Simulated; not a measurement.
# Which axis? Three views of NbPO₅

NbPO₅, tetragonal, space group P4/n (No. 85), a = 6.398 Å and c = 3.986 Å. The picture shows the structure after relaxing cell and atoms with LDA.

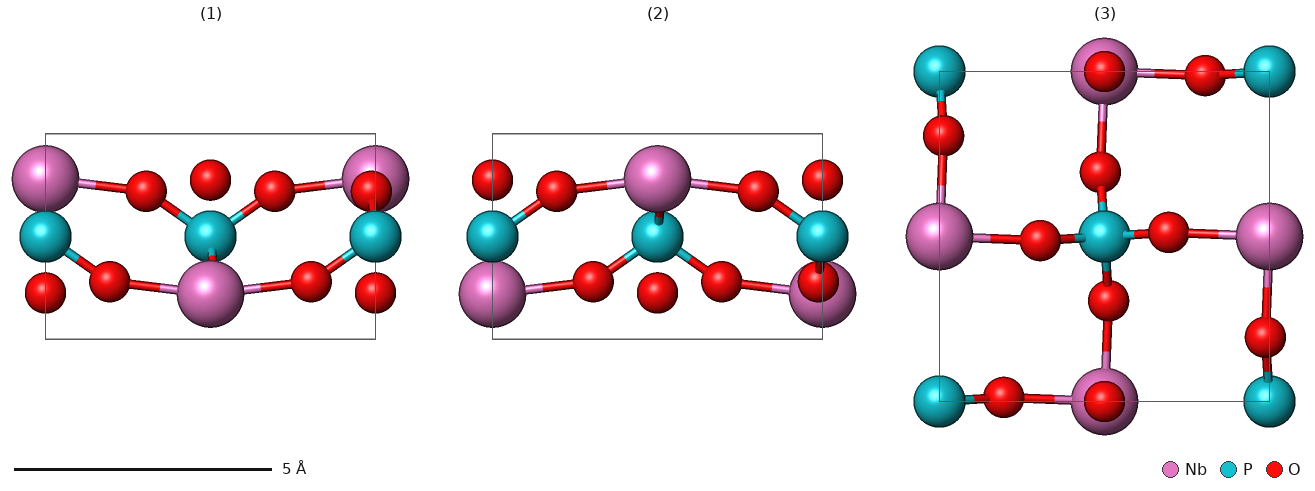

## Read from the plot

1. Which panel looks down c?

## Answers

1. Panel (3). Down c the outline of a tetragonal cell is a square, 6.40 Å on a side. The other two show rectangles of 6.40 by 3.99 Å.

Whether NbPO₅ takes this structure at room conditions isn't tested here.

Run time: 93 s on 4 threads of Arm Neoverse V2, shared host (cell relaxation, LDA, NbPO5, 14 atoms, k-mesh 5×5×7, cutoff 420 eV).
